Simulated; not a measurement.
# How the atoms sit in BaP₃

BaP₃ (space group C2/m, No. 12), with a = 11.757 Å, b = 7.703 Å, c = 4.786 Å and β = 112.4°. This is the relaxed structure, by r²SCAN.

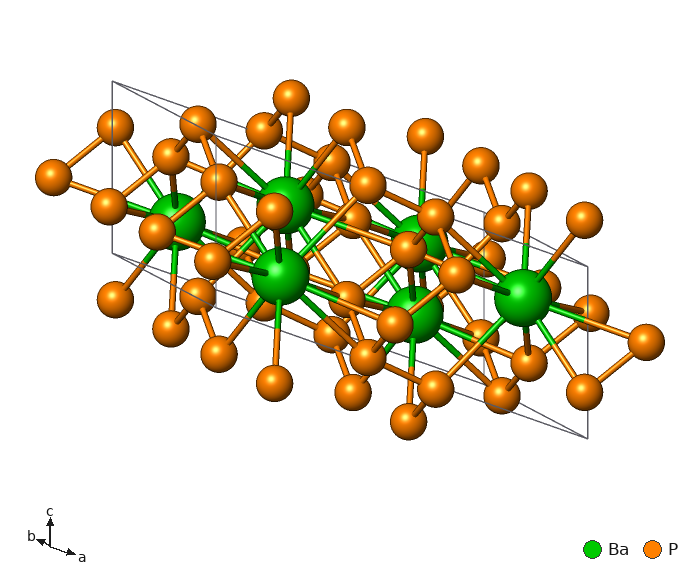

The frame is the conventional cell. Atoms beyond the cell are drawn where they complete the neighbours of those inside.

Around each Ba lie ten P, 3.24–3.62 Å away. Taken together, the bonds run through the whole crystal in three dimensions.

The conventional cell holds 4 formula units in 400.6 Å³, which makes a density of 3.82 g/cm³. Whether BaP₃ takes this structure at room conditions isn't tested here.

Measured cost: 2 min on 1 thread of Arm Neoverse V1, shared host (cell relaxation, r2SCAN, BaP3, 8 atoms, k-mesh 4×4×6, cutoff 500 eV).
